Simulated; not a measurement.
**CO on CuPd (Skaergaardite) (100)**

This session takes CuPd (Skaergaardite) and sets out to cut and relax a (100) slab, then compare the adsorption sites of CO.

Computed with an electronic-structure code (DFT PBE+D3(BJ), scalar-relativistic, plane waves, PAW, unless a step's input says otherwise).

### 1 The structure to begin with

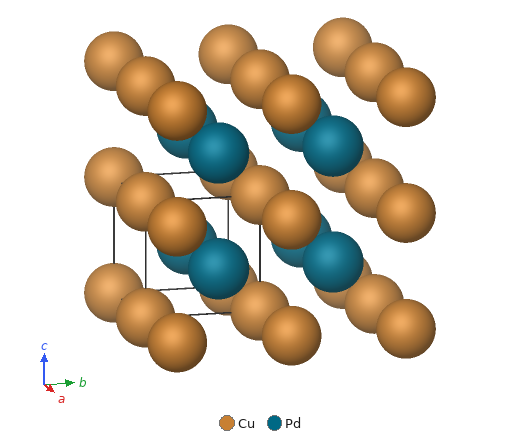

The starting structure, seen slightly off an axis (copper orange, palladium blue). 2×2×2 cells are drawn. Atoms on the faces are drawn again on the opposite ones.

Structure file:

```xyz
2
Lattice="2.9681 0.0000 0.0000 0.0000 2.9681 0.0000 0.0000 0.0000 2.9681" Properties=species:S:1:pos:R:3 pbc="T T T"
Cu    0.0000    0.0000    0.0000
Pd    1.4840    1.4840    1.4840
```

This cell was relaxed beforehand with the same method: volume 13.07 Å³/atom, gap on the mesh none (metal).

### 2 The slab

Planes are indexed in the bulk's conventional cell (Pm-3m (No. 221)), a = 2.968 Å, b = 2.968 Å, c = 2.968 Å, α = 90.00°, β = 90.00°, γ = 90.00°.

A (100) slab, 7.4 Å thick as cut, with 17 Å of vacuum, in a 2×2 surface cell; its outer planes are Cu (top) and Pd (bottom).

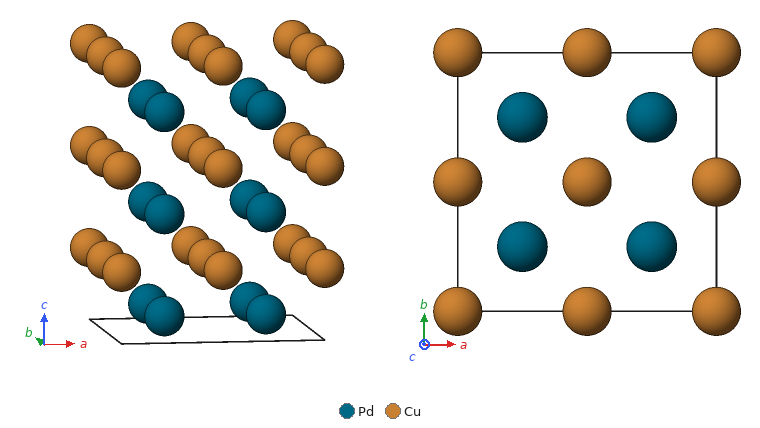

The slab as cut, seen from the side (left, normal up) and from above (right); palladium blue, copper orange. 1×1 surface cells are drawn, with atoms on the cell's edges repeated; the outline under the slab is one cell, and the vacuum is left out.

### 3 Relaxing the clean slab

input.yaml

```yaml
crystal:
  lattice:
    - [5.9361405659, 0.0, 0.0]
    - [0.0, 5.9361405659, 0.0]
    - [0.0, 0.0, 24.4201757074]
  atoms:
    - { symbol: Pd, position: [0.25, 0.25, 0.3480728436] }
    - { symbol: Pd, position: [0.25, 0.75, 0.3480728436] }
    - { symbol: Pd, position: [0.75, 0.25, 0.3480728436] }
    - { symbol: Pd, position: [0.75, 0.75, 0.3480728436] }
    - { symbol: Cu, position: [0.0, 0.0, 0.4088437062] }
    - { symbol: Cu, position: [0.0, 0.5, 0.4088437062] }
    - { symbol: Cu, position: [0.5, 0.0, 0.4088437062] }
    - { symbol: Cu, position: [0.5, 0.5, 0.4088437062] }
    - { symbol: Pd, position: [0.25, 0.25, 0.4696145687] }
    - { symbol: Pd, position: [0.25, 0.75, 0.4696145687] }
    - { symbol: Pd, position: [0.75, 0.25, 0.4696145687] }
    - { symbol: Pd, position: [0.75, 0.75, 0.4696145687] }
    - { symbol: Cu, position: [0.0, 0.0, 0.5303854313] }
    - { symbol: Cu, position: [0.0, 0.5, 0.5303854313] }
    - { symbol: Cu, position: [0.5, 0.0, 0.5303854313] }
    - { symbol: Cu, position: [0.5, 0.5, 0.5303854313] }
    - { symbol: Pd, position: [0.25, 0.25, 0.5911562938] }
    - { symbol: Pd, position: [0.25, 0.75, 0.5911562938] }
    - { symbol: Pd, position: [0.75, 0.25, 0.5911562938] }
    - { symbol: Pd, position: [0.75, 0.75, 0.5911562938] }
    - { symbol: Cu, position: [0.0, 0.0, 0.6519271564] }
    - { symbol: Cu, position: [0.0, 0.5, 0.6519271564] }
    - { symbol: Cu, position: [0.5, 0.0, 0.6519271564] }
    - { symbol: Cu, position: [0.5, 0.5, 0.6519271564] }
basis:
  ecutwfc: 420
kpoints:
  mp_grid: { grid: [5, 5, 1] }
hamiltonian:
  xc: pbe
  dispersion: d3bj
scf:
  occupations: { method: gaussian, width: 0.1 }
output:
  forces: true
  eigenvalues: true
  write_density: true
  write_potential: true
  elf: true
  volumetric_format: npy
relax:
  adjacent_minimum: "off"
  f_tol: 0.03
  max_steps: 70
  constraints: [{ sites: [0, 1, 2, 3, 4, 5, 6, 7, 8, 9, 10, 11] }]
efield:
  axis: 3
  dipole_correction: true
```

On the command line:

```console
$ dft run input.yaml --threads 8 --pin off --max-ram 22528MiB --backend cpu --events-out ev --progress --plain --runs-dir out
```

The program printed:

```text
Warning: RAYON_NUM_THREADS=8 ignored (pool sized by the plan → 8); use --threads N
Engine: dft, x86_64-unknown-linux-gnu
Pseudopotentials: kind: paw
Pseudopotential: Pd, paw, valence charge 18, recommended cutoff 420 eV (normal), Pd.paw
Pseudopotential: Cu, paw, valence charge 19, recommended cutoff 420 eV (normal), Cu.paw
Functional definition: PBE
  parameter kappa = 0.804
  parameter beta = 0.06672455060314922
  exchange = pbe_x(kappa = kappa, mu = beta*pi^2/3)
  correlation = pbe_c(beta = beta)
Crystal: 24 atoms, lattice volume = 860.512 Å³
Basis set: ecut = 420 eV, 16793 PW (Γ), exchange–correlation on 80×80×360 points (8 copies of the dense FFT grid, shifted against one another)
Bands: 267, of which v1, the nominal top of the filled ones, is band 222 counted from 1 (221 counted from 0)
Symmetry: 32 space group operations
Space group: P4mm (ITA 99), of the structure as read, at distance tolerance 9.5e-5 Å
k-points: 6 of 25
Non-local potential: Pd, projectors of the file, l = 0: 2, l = 1: 2, l = 2: 2, l = 3: 1
Non-local potential: Cu, projectors of the file, l = 0: 3, l = 1: 2, l = 2: 3, l = 3: 1
PAW form: soft (Blöchl's): semilocal exchange-correlation on the pseudo side does not see the compensation charge
PAW one-centre angular grid: Pd, 590 points (default); XC on 64 Gauss nodes
PAW one-centre angular grid: Cu, 590 points (default); XC on 64 Gauss nodes
Initial density: superposition of atomic densities (neutral atoms: chi_scale 0, normalization atom), corrected by the library's trained network
Initial wavefunctions: pseudopotential atomic-orbital guess
Functional: x = pbe(κ = 0.804, μ = 0.2195149727645171), c = pbe(β = 0.06672455060314922)
SCF iter   1: F=—  HF=-163182.885574 eV  |F-HF|=—  |Δ(HF+E_count)|=         —  Δρ=5.07e-3  dr2=1.23e0  ethr=1.77e-3  p=0.077 e·Å  D=1.61e-2 V/Å  ΔV_dip=-0.39 eV  dr2_dipole=4.55e-1  V_vac-E_F(+/−)=4.42/4.81 eV  ⟨swp⟩=7.0  Hψ=6667  notcnv=0  defer=113
efield: sawtooth ramp at fractional position 0.9500 (placed from the atoms, in the widest stretch of the axis that holds none; the zero of the levels goes with the place), width 0.1000; the density the first Hamiltonian is built on has a dipole p = 0.077 e·Å; the dipole correction subtracts the counter field D = 1.61e-2 V/Å, which shifts the + side's vacuum level by -0.39 eV against the − side's; the planar-averaged density in the ramp window peaks in size at 3.6e-5 e/Å³
preconditioner: auto → LDOS  [metal: Δε(μ)=0.036 eV  Ē_g=7.435 eV  σ=0.100 eV  W_gap=0.20  n_scr=222 (ndim 8)  ℏωp=20.1 eV  f_vac=0.581  D(μ)=28.61/eV (n_scr^D=222)  β→1.0]
SCF iter   2: F=—  HF=-163182.915834 eV  |F-HF|=—  |Δ(HF+E_count)|=   3.03e-2  Δρ=6.32e-3  dr2=3.53e-1  ethr=2.76e-4  p=0.057 e·Å  D=1.21e-2 V/Å  ΔV_dip=-0.29 eV  dr2_dipole=7.74e-2  V_vac-E_F(+/−)=4.47/4.76 eV  ⟨swp⟩=2.0  Hψ=2598  notcnv=0  defer=219
SCF iter   3: F=—  HF=-163182.864436 eV  |F-HF|=—  |Δ(HF+E_count)|=   5.14e-2  Δρ=1.21e-3  dr2=7.99e-2  ethr=7.95e-5  p=0.048 e·Å  D=1.02e-2 V/Å  ΔV_dip=-0.25 eV  dr2_dipole=3.97e-2  V_vac-E_F(+/−)=4.49/4.74 eV  ⟨swp⟩=2.0  Hψ=2138  notcnv=0  defer=219
SCF iter   4: F=—  HF=-163182.866078 eV  |F-HF|=—  |Δ(HF+E_count)|=   1.64e-3  Δρ=7.79e-4  dr2=8.14e-3  ethr=1.80e-5  p=0.038 e·Å  D=7.99e-3 V/Å  ΔV_dip=-0.20 eV  dr2_dipole=2.51e-3  V_vac-E_F(+/−)=4.51/4.71 eV  ⟨swp⟩=1.7  Hψ=1631  notcnv=0  defer=219
SCF iter   5: F=—  HF=-163182.866646 eV  |F-HF|=—  |Δ(HF+E_count)|=   5.68e-4  Δρ=3.85e-4  dr2=1.10e-3  ethr=1.83e-6  p=0.036 e·Å  D=7.59e-3 V/Å  ΔV_dip=-0.19 eV  dr2_dipole=9.60e-5  V_vac-E_F(+/−)=4.52/4.71 eV  ⟨swp⟩=2.0  Hψ=2130  notcnv=0  defer=208
SCF iter   6: F=—  HF=-163182.867143 eV  |F-HF|=—  |Δ(HF+E_count)|=   4.97e-4  Δρ=2.05e-4  dr2=3.86e-4  ethr=2.48e-7  p=0.036 e·Å  D=7.64e-3 V/Å  ΔV_dip=-0.19 eV  dr2_dipole=1.66e-5  V_vac-E_F(+/−)=4.52/4.71 eV  ⟨swp⟩=2.0  Hψ=1963  notcnv=0  defer=208
SCF iter   7: F=—  HF=-163182.867251 eV  |F-HF|=—  |Δ(HF+E_count)|=   1.08e-4  Δρ=1.37e-4  dr2=1.83e-4  ethr=8.70e-8  p=0.036 e·Å  D=7.61e-3 V/Å  ΔV_dip=-0.19 eV  dr2_dipole=6.09e-8  V_vac-E_F(+/−)=4.52/4.71 eV  ⟨swp⟩=2.0  Hψ=1894  notcnv=0  defer=208
SCF iter   8: F=—  HF=-163182.867268 eV  |F-HF|=—  |Δ(HF+E_count)|=   1.68e-5  Δρ=8.68e-5  dr2=5.83e-5  ethr=4.12e-8  p=0.036 e·Å  D=7.61e-3 V/Å  ΔV_dip=-0.19 eV  dr2_dipole=9.90e-7  V_vac-E_F(+/−)=4.52/4.71 eV  ⟨swp⟩=1.7  Hψ=1450  notcnv=0  defer=208
SCF iter   9: F=-163182.867286 eV  HF=-163182.867282 eV  |F-HF|=4.31e-6  |Δ(HF+E_count)|=   1.43e-5  Δρ=2.52e-5  dr2=4.61e-6  ethr=5.07e-9  p=0.036 e·Å  D=7.61e-3 V/Å  ΔV_dip=-0.19 eV  dr2_dipole=4.07e-8  V_vac-E_F(+/−)=4.53/4.71 eV  ⟨swp⟩=26.2  Hψ=18189  notcnv=0
SCF 1 converged in 9 iterations: F = -163182.867286 eV  dr2 = 4.61e-6
relax step   1: F+E_penalty+E_count = -163182.86728642 eV  Δ(F+E_penalty+E_count) = +0.000e0 eV  max|allowed force component| = 1.843e-1 eV/Å  Δτ_max = 0.0000 Å  (9 SCF iters, dr2 threshold 2.25e-5 eV, accepted)
[... 15 lines left out ...]
relax step   2: F+E_penalty+E_count = -163182.87633227 eV  Δ(F+E_penalty+E_count) = -9.046e-3 eV  max|allowed force component| = 6.325e-2 eV/Å  Δτ_max = 0.0215 Å  (8 SCF iters, dr2 threshold 2.12e-6 eV, accepted)
[... 12 lines left out ...]
relax step   3: F+E_penalty+E_count = -163182.87748924 eV  Δ(F+E_penalty+E_count) = -1.157e-3 eV  max|allowed force component| = 1.087e-3 eV/Å  Δτ_max = 0.0075 Å  (9 SCF iters, accepted)
WARN: The output density's exchange-correlation potential varies sharply where the density is thin. Do not read a vacuum level from v_tot or v_xc, or from such a field of the output density. On a cell that repeats whose density bears no net charge and no dipole along the vacuum's axis use v_es (v_loc + v_h of the components); under efield.dipole_correction with no amplitude use v_es + v_field, which holds any external_charges[].barrier, or the levels of the report's work_function block, which leave it out; under a non-zero efield.amplitude the vacuum is tilted and has no level; on a cell that repeats and bears such a dipole with no correction it is tilted too, and efield.dipole_correction with no amplitude gives each side of its ramp a level where efield: is served; in a cell that repeats whose density bears a net charge (total_charge, or a fill off its count) it is curved and has none; of a slab under crystal.periodic whose density bears no net charge use v_es, which has a level on each side, short of where the two are joined; of another it falls or rises all the way out and has none; of a slab beside external_charges read slab_vacuum_level instead, which it has where they leave it neutral. The grid or the basis barely resolves most such structure, and the values can differ between equally converged runs; as a rule a tighter scf.convergence.dr2_threshold does not remove it. Where the density itself ripples (under the LDA too) a higher basis.ecutwfc lessens it. The files hold the spikes' plane waves up to the density's cutoff. Files: v_tot_of_output_density and the like, and their columns of v_z.tsv (output.write_potential); v_xc_of_output_density and the like, and their columns of v_comp_z.tsv (output.write_potential_components). Measured: with its Gaussian average of σ = 0.25 Å subtracted twice, the exchange-correlation potential is over 0.1 eV at 20 of the grid points where the equally averaged density (valence and model cores) is under 1e-3 e/Å³, and 0.144 eV at the most among them, at an averaged density of 6.8e-9 e/Å³. The input density's (outcome.potential() and, of a run that writes arrays, v_tot and v_xc) is over 0.1 eV, so measured, at 284 points of its own thin density, 0.151 eV at the most. See output.write_potential in the manual, Limitations
SCF converged after 9 iterations
Free energy (F): -163182.877489 eV
Harris-Foulkes:  -163182.877489 eV  (|F-HF|=1.08e-7)
Internal energy: -163182.742486 eV  (E = F + TS)
E sigma→0 (E₀):  -163182.809988 eV
Entropy (-TS):   -0.135003 eV (-5.625 meV/atom)
Fermi energy:    3.813394 eV
Dipole field:    D = 0.007267 V/Å  (p = 0.034559 e·Å, saw-weighted, corrected)
Work function:   Φ+ = 4.5296 eV   Φ− = 4.7071 eV
Levels:          The Fermi level and band energies are counted from a zero that moves with the ramp; work functions are not
--- Per-component energies (eV) ---
  E_band       = -12049.611336
  E_kinetic    = 9773.769269
  E_local      = -908002.931899  (includes V_loc(G=0)·N_el)
  E_nonlocal   = 7336.315004
  E_hartree    = 446104.630792
  E_xc         = -3086.082544
  E_vxc        = -3908.461794  (∫ρ·V_xc dr)
  E_paw        = -65003.322443  (= ΣΔE_a)
  E_vpaw       = -9457.441358  (= ΣTr[D̂ρ^β])
  E_aug_tail   = 0.005245  (compensation charges beyond the density's cutoff)
  E_efield     = 0.000126  (sawtooth field / dipole correction)
  E_vefield    = -0.089624  (∫n·V_field dr)
  E_ewald      = 349706.106284
  E_disp       = -11.232320  (pairwise vdW)
  E_smearing   = -0.135003  (= −TS)
  E_closure    = -0.000000  (closes the sum)
  Σ components = -163182.877489   (vs F -163182.877489, Δ=0.00e0)
--- Forces (eV/Å), atoms counted from 1 ---
  atom   1  Pd     0.00000000     0.00000000    -0.00925417
  atom   2  Pd     0.00000000     0.00000000    -0.00925417
  atom   3  Pd     0.00000000     0.00000000    -0.00925417
  atom   4  Pd     0.00000000     0.00000000    -0.00925417
  atom   5  Cu    -0.00000000    -0.00000000     0.00511344
  atom   6  Cu    -0.00000000    -0.00000000     0.00511344
  atom   7  Cu    -0.00000000    -0.00000000     0.00511344
  atom   8  Cu    -0.00000000    -0.00000000     0.00511344
  atom   9  Pd     0.00000000     0.00000000     0.00460101
  atom  10  Pd     0.00000000     0.00000000     0.00460101
  atom  11  Pd     0.00000000     0.00000000     0.00460101
  atom  12  Pd     0.00000000     0.00000000     0.00460101
  atom  13  Cu    -0.00000000    -0.00000000    -0.00108736
  atom  14  Cu     0.00000000     0.00000000    -0.00108736
  atom  15  Cu    -0.00000000    -0.00000000    -0.00108736
  atom  16  Cu    -0.00000000    -0.00000000    -0.00108736
  atom  17  Pd    -0.00000000     0.00000000     0.00080490
  atom  18  Pd    -0.00000000     0.00000000     0.00080490
  atom  19  Pd    -0.00000000    -0.00000000     0.00080490
  atom  20  Pd    -0.00000000     0.00000000     0.00080490
  atom  21  Cu    -0.00000000     0.00000000    -0.00020684
  atom  22  Cu    -0.00000000     0.00000000    -0.00020684
  atom  23  Cu    -0.00000000    -0.00000000    -0.00020684
  atom  24  Cu    -0.00000000    -0.00000000    -0.00020684
  max |Σ_I F_I| component: 1.16e-4 eV/Å
--- Band table (eV; the first three rows and the last of 6) ---
  k-point 0: bands = ["-107.9234", "-107.9230", "-107.9230", "-107.9225", "-107.8897", "-107.8893", "-107.8893", "-107.8889", "-107.4911", "-107.4906", "-107.4906", "-107.4902", "-80.0473", "-80.0409", "-80.0409", "-80.0344", "-79.9735", "-79.9670", "-79.9670", "-79.9605", "-79.4181", "-79.4117", "-79.4117", "-79.4053", "-65.3159", "-65.3159", "-65.3153", "-65.3153", "-65.3070", "-65.3070", "-65.3063", "-65.3063", "-65.2897", "-65.2892", "-65.2892", "-65.2884", "-65.2809", "-65.2803", "-65.2803", "-65.2795", "-65.2677", "-65.2677", "-65.2671", "-65.2671", "-65.2588", "-65.2588", "-65.2580", "-65.2580", "-64.9152", "-64.9152", "-64.9146", "-64.9146", "-64.9064", "-64.9064", "-64.9057", "-64.9057", "-64.8368", "-64.8363", "-64.8363", "-64.8355", "-45.8336", "-45.8336", "-45.8236", "-45.8236", "-45.7992", "-45.7892", "-45.7892", "-45.7810", "-45.7666", "-45.7666", "-45.7567", "-45.7567", "-45.7359", "-45.7359", "-45.7282", "-45.7282", "-45.7145", "-45.7055", "-45.7055", "-45.6972", "-45.6689", "-45.6689", "-45.6611", "-45.6611", "-45.2630", "-45.2630", "-45.2535", "-45.2535", "-45.1666", "-45.1666", "-45.1590", "-45.1590", "-45.0968", "-45.0879", "-45.0879", "-45.0797", "-3.6103", "-2.4030", "-1.2337", "-1.2170", "-1.2170", "-0.8745", "-0.6182", "-0.6044", "-0.5657", "-0.5657", "-0.5620", "-0.5620", "-0.5488", "-0.5205", "-0.5205", "-0.2261", "-0.1068", "0.0315", "0.0315", "0.1322", "0.2607", "0.2607", "0.2883", "0.2883", "0.2963", "0.2963", "0.3229", "0.4016", "0.5510", "0.5510", "0.6145", "0.6145", "0.6155", "0.6458", "0.8359", "0.8359", "0.8385", "0.8385", "1.0275", "1.0275", "1.2082", "1.2082", "1.3726", "1.3726", "1.3833", "1.3833", "1.3912", "1.5063", "1.5075", "1.5075", "1.5168", "1.5168", "1.6899", "1.7015", "1.7015", "1.8197", "1.8197", "1.8559", "1.8559", "1.8665", "1.8950", "1.8950", "1.9397", "1.9397", "2.0474", "2.0474", "2.0670", "2.0670", "2.2845", "2.2845", "2.2896", "2.3364", "2.4396", "2.4396", "2.4611", "2.4611", "2.4771", "2.4771", "2.5381", "2.5381", "2.5629", "2.5735", "2.5841", "2.5841", "2.6057", "2.6165", "2.6436", "2.6849", "2.6849", "2.7222", "2.7222", "2.7631", "2.7809", "2.8112", "2.9212", "2.9233", "2.9549", "3.0780", "3.0780", "3.1274", "3.1361", "3.1361", "3.1850", "3.1850", "3.1908", "3.3558", "3.3558", "3.3658", "3.3658", "3.4810", "3.4810", "3.5086", "3.5252", "3.5551", "3.5881", "3.5881", "3.5986", "3.5986", "3.6205", "3.7287", "3.7500", "3.7500", "3.8258", "3.8258", "3.9947", "4.0430", "4.0430", "4.0605", "4.9607", "4.9607", "5.0912", "5.0912", "5.1079", "5.1079", "5.2360", "5.2360", "5.6585", "5.7022", "5.7022", "7.3196", "7.3196", "7.4388", "7.8040", "7.8040", "8.2863", "8.3696", "8.3696", "9.0081", "9.2341", "9.7031", "10.2444", "10.2444", "10.4735", "10.7487", "10.8081", "10.9734", "10.9918", "11.2023", "11.2023", "11.3841", "11.5065", "11.5065", "11.9524", "12.1384", "12.1384", "12.3463", "12.3463", "12.5886", "12.5886", "12.6746", "12.6746"]
[... 3 lines left out ...]
--- Relaxed structure (3 steps of the walk, 3 accepted, 0 SCFs on fresh bases) ---
  F+E_penalty+E_count = -163182.87748924 eV   max|allowed force component| = 1.087e-3 eV/Å
  atoms:
    - { symbol: Pd, position: [0.25, 0.25, 0.3480728436] }
    - { symbol: Pd, position: [0.25, 0.75, 0.3480728436] }
    - { symbol: Pd, position: [0.75, 0.25, 0.3480728436] }
    - { symbol: Pd, position: [0.75, 0.75, 0.3480728436] }
    - { symbol: Cu, position: [0.0, 0.0, 0.4088437062] }
    - { symbol: Cu, position: [0.0, 0.5, 0.4088437062] }
    - { symbol: Cu, position: [0.5, 0.0, 0.4088437062] }
    - { symbol: Cu, position: [0.5, 0.5, 0.4088437062] }
    - { symbol: Pd, position: [0.25, 0.25, 0.46961456870000007] }
    - { symbol: Pd, position: [0.25, 0.75, 0.46961456870000007] }
    - { symbol: Pd, position: [0.75, 0.25, 0.46961456870000007] }
    - { symbol: Pd, position: [0.75, 0.75, 0.46961456870000007] }
    - { symbol: Cu, position: [-1.2328774407251434e-33, 6.488828635395492e-35, 0.5309692516680148] }
    - { symbol: Cu, position: [-7.1782666779062625e-34, 0.5, 0.5309692516680148] }
    - { symbol: Cu, position: [0.5, -3.244414317697746e-34, 0.5309692516680148] }
    - { symbol: Cu, position: [0.5, 0.5, 0.5309692516680148] }
    - { symbol: Pd, position: [0.25, 0.25, 0.5923400679916915] }
    - { symbol: Pd, position: [0.25, 0.75, 0.5923400679916915] }
    - { symbol: Pd, position: [0.75, 0.25, 0.5923400679916915] }
    - { symbol: Pd, position: [0.75, 0.75, 0.5923400679916915] }
    - { symbol: Cu, position: [1.7033175167913165e-32, -2.6360866331294183e-33, 0.6520878255934582] }
    - { symbol: Cu, position: [1.1971888832304682e-32, 0.5, 0.6520878255934582] }
    - { symbol: Cu, position: [0.5, 8.759918657783913e-34, 0.6520878255934582] }
    - { symbol: Cu, position: [0.5, 0.5, 0.6520878255934582] }
```

Wall time 88 s (8 threads of Intel Xeon Platinum 8375C at 2.90GHz (Ice Lake), shared host); peak memory 5.7 GiB.

Step by step:

```
step  energy from step 1 (eV/cell)  largest force component (eV/Å)
   1                        0.0000                          0.1844
   2                       -0.0090                          0.0633
   3                       -0.0102                          0.0011
```

Step 1 is the start.

The cell repeats along c, and a dipole correction in the vacuum removes the field between the copies.

Atoms 1, 2, 3, 4, 5, 6, 7, 8, 9, 10, 11, 12, counted from 1, stay fixed.

Read from this run: work function 4.53 eV (top face), 4.71 eV (bottom face); dipole along +c 0.035 e·Å per cell.

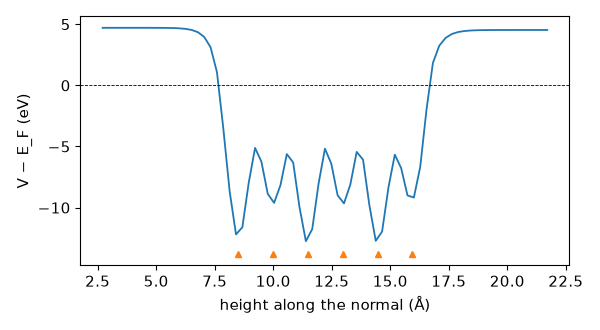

Plane-averaged electrostatic potential energy of an electron across the slab, counted from the Fermi level; triangles mark the atomic planes. The flat parts are the vacuum levels.

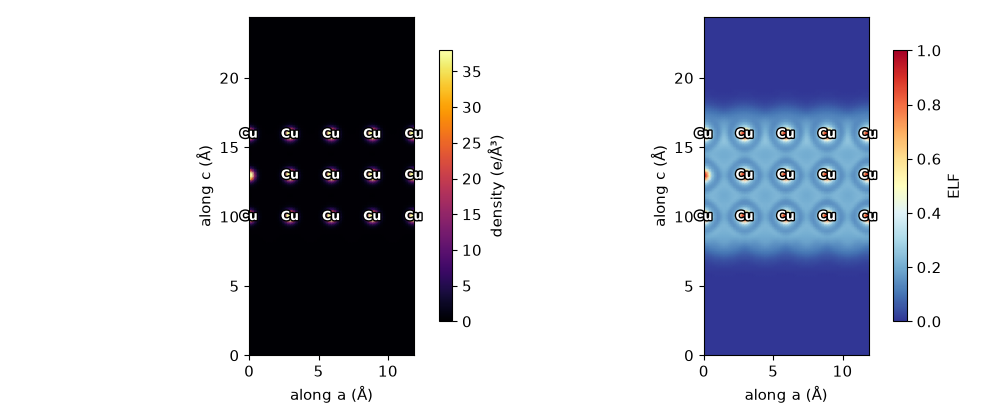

Density (left) and ELF (right) in a lattice plane of the grid's cell (edges 5.94 and 24.42 Å, at 0.000 of the third edge), which holds Cu. Only atoms in the plane are labelled; the density scale stops at 37.94 e/Å³. Both are smooth fields of the valence electrons: close to the nuclei they are not physical.

(Continued in part 2 of 4.)
